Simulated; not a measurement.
**Run report: CH$_{13}$FO$_{3}$Si$_{4}$, single-point calculation**

CH$_{13}$FO$_{3}$Si$_{4}$, computed with RKS PBE0-D4/def2-TZVPP.

The geometry is the reactant side of a reaction. The reaction was set up to form Si1–F10 and O2–H9 and to break Si1–O2 and H9–F10 (atoms counted from 1 in the order of the input); sticks are drawn by distance alone. The geometry comes from this level: PBE0-D4/def2-TZVP.

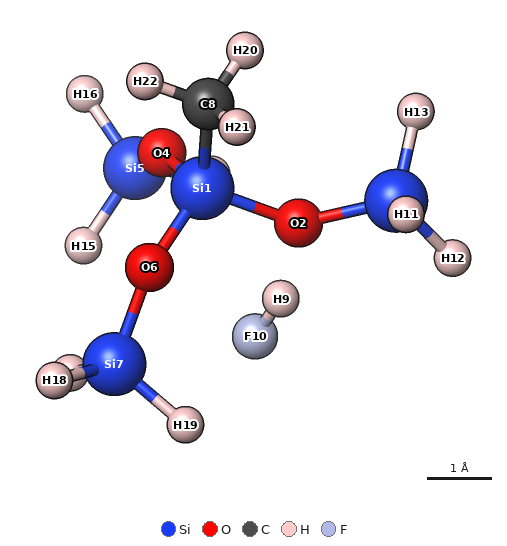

The structure (ball-and-stick view, seen at a tilt; atoms are numbered from 1 in the order of the input).

**The input**
```yaml
crystal:
  periodic: [false, false, false]
  atoms:
    - {symbol: Si, position_ang: [0.155093, 0.168146, 0.683895]}
    - {symbol: O, position_ang: [1.005061, -0.607873, -0.516592]}
    - {symbol: Si, position_ang: [2.507941, -1.277555, -0.684386]}
    - {symbol: O, position_ang: [-0.196320, 1.645807, 0.138489]}
    - {symbol: Si, position_ang: [-0.870055, 2.604825, -1.012133]}
    - {symbol: O, position_ang: [-1.186940, -0.688881, 0.944754]}
    - {symbol: Si, position_ang: [-2.556206, -1.389596, 0.369252]}
    - {symbol: C, position_ang: [1.166371, 0.269654, 2.217879]}
    - {symbol: H, position_ang: [-0.065214, -0.610567, -1.819329]}
    - {symbol: F, position_ang: [-0.816413, -0.485504, -2.373531]}
    - {symbol: H, position_ang: [2.682681, -2.375088, 0.299464]}
    - {symbol: H, position_ang: [2.596752, -1.803816, -2.065134]}
    - {symbol: H, position_ang: [3.548483, -0.243723, -0.457282]}
    - {symbol: H, position_ang: [-0.057789, 2.553775, -2.251806]}
    - {symbol: H, position_ang: [-2.262624, 2.180742, -1.291276]}
    - {symbol: H, position_ang: [-0.868829, 3.990207, -0.479008]}
    - {symbol: H, position_ang: [-3.356829, -0.408749, -0.401339]}
    - {symbol: H, position_ang: [-3.334534, -1.853601, 1.545057]}
    - {symbol: H, position_ang: [-2.209398, -2.553497, -0.481746]}
    - {symbol: H, position_ang: [2.087201, 0.832256, 2.047330]}
    - {symbol: H, position_ang: [1.428659, -0.725475, 2.584482]}
    - {symbol: H, position_ang: [0.602810, 0.778715, 3.002762]}
basis:
  gaussian: {orbitals: def2-TZVPP}
hamiltonian: {xc: pbe0, dispersion: d4}
output: {orbitals: {seedname: orbitals}}
```

Run on 5 CPU threads and a GPU, shared host.

Command:
```bash
dft run in.yaml --threads 5 --pin off --events-out ev --progress --plain --max-ram 66560MiB --backend cuda --devices 0, --max-vram 37GiB
```

**What the program printed**
```
Functional definition: PBE0
  name "PBE0"
  cite "Adamo & Barone, J. Chem. Phys. 110, 6158 (1999) doi:10.1063/1.478522"
  cite "Perdew, Burke & Ernzerhof, Phys. Rev. Lett. 77, 3865 (1996) doi:10.1103/PhysRevLett.77.3865"
  parent pbe
  parameter a = 0.25
  parameter kappa = 0.804
  parameter beta = 0.06672455060314922
  exchange = (1 - a)*pbe_x(kappa = kappa, mu = beta*pi^2/3) + a*exact_x
  correlation = pbe_c(beta = beta)
2720 factors; their error is unknown
mean field evaluation 1: about -41591.7654 eV, gradient 9.7e1 eV
mean field evaluation 2: about -41575.4566 eV, gradient 1.3e2 eV
mean field evaluation 4: about -41606.8147 eV, gradient 5.8e0 eV
mean field evaluation 8: about -41606.8766 eV, gradient 8.5e-2 eV
mean field evaluation 16: about -41606.9649 eV, gradient 3.7e-5 eV
mean field -41606.96491278 eV, -1529.0277583311 hartree, gradient 3.7e-5 eV, S^2 0.000000; 0 other end points of the search recorded, 0 dependent functions left out
reference -41606.96496249 eV, -1529.0277601578 hartree; 54, 54 occupied and 451, 451 virtual orbitals, 2720 factors
Total energy: -41607.55465497 eV, -1529.0494309568 hartree
```

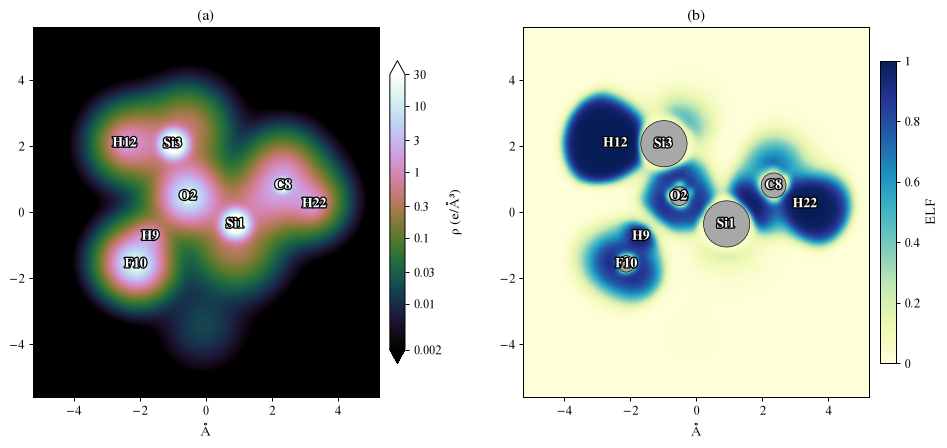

(a) electron density; (b) electron localisation function on the plane of atoms Si1, O2 and Si3. Grey discs, where drawn, cover atomic cores. Atoms in the plane: Si, O, C, H and F. O2···H9 (1.69 Å): ρ at the midpoint is about 0.65 e/Å³, with its minimum of 0.31 e/Å³ about 1.1 Å from O; the ELF is only about 0.20 between them; a closed-shell contact with the geometry of a hydrogen bond. C–H (1.09 Å): ρ at the midpoint is about 1.9 e/Å³; the ELF climbs to about 1 towards the hydrogen (a covalent bond by its length).

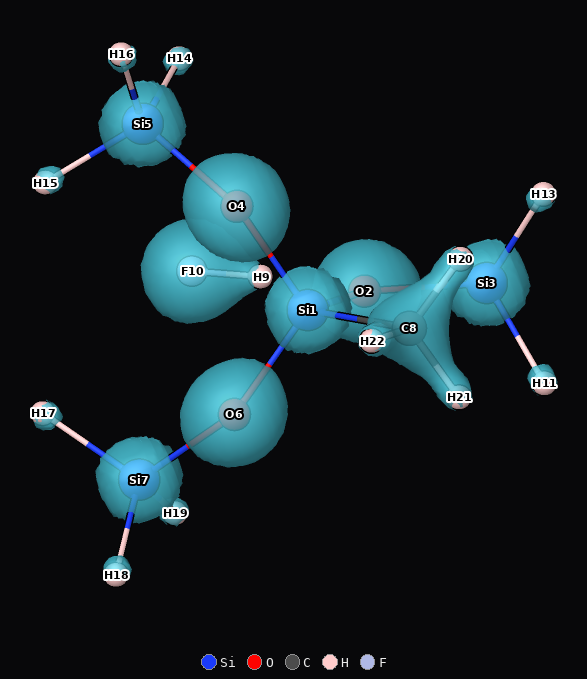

Isosurface of the electron density at 1.5 e/Å³ (cyan), seen at a tilt. At this value the surface falls into 18 separate pieces. It is pinched off along the O···H (1.69 Å), Si–O (1.61 Å) and C–Si (1.84 Å) contacts. On the grid the lowest density along these lines, outside the cores, is 0.31 e/Å³ (O···H, 1.69 Å), 1.1 e/Å³ (Si–O, 1.61 Å), 0.92 e/Å³ (C–Si, 1.84 Å) and 2.4 e/Å³ (F–H, 0.94 Å).

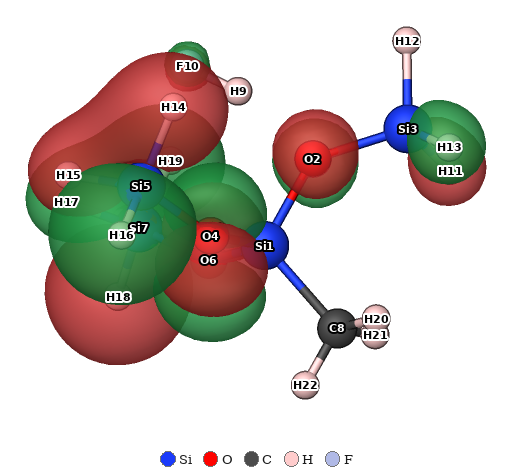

The HOMO−1 at ±0.06 Å⁻³ᐟ² (green and red are the two phases), seen from the side. Its weight (Hirshfeld) is mainly on O4 (15 %), O6 (15 %), Si7 (10 %), Si5 (10 %) and H18 (10 %). Its energy is −8.89 eV.

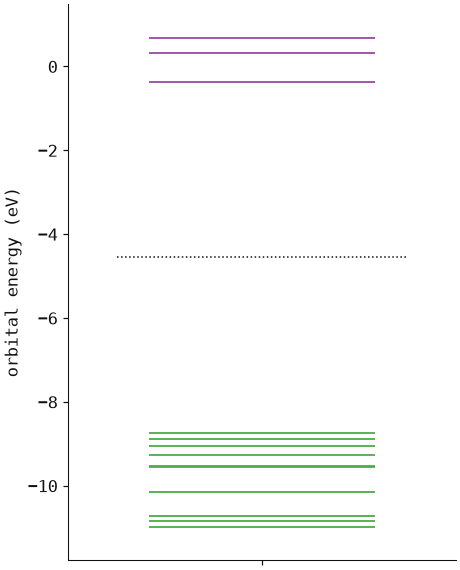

Orbital energies near the frontier; the dotted line parts filled from empty levels, and levels within 0.02 eV of each other stand side by side. Highest filled −8.73 eV, lowest empty −0.38 eV, 8.35 eV apart.

**Key numbers**

- outcome: converged
- total energy: −41607.5547 eV
- mean-field energy: −41606.9650 eV
- dispersion energy: −0.5897 eV
- SCF solution under orbital rotations: stable
- HOMO: −8.73 eV
- LUMO: −0.38 eV
- wall time: 15 s (CPU time 7.7 s; the host was busy)
- peak memory: 1.3 GiB

Hardware used: one NVIDIA H100 GPU, with 5 threads of AMD EPYC 7R13. The machine and GPU were shared with other jobs. The program was a development build.
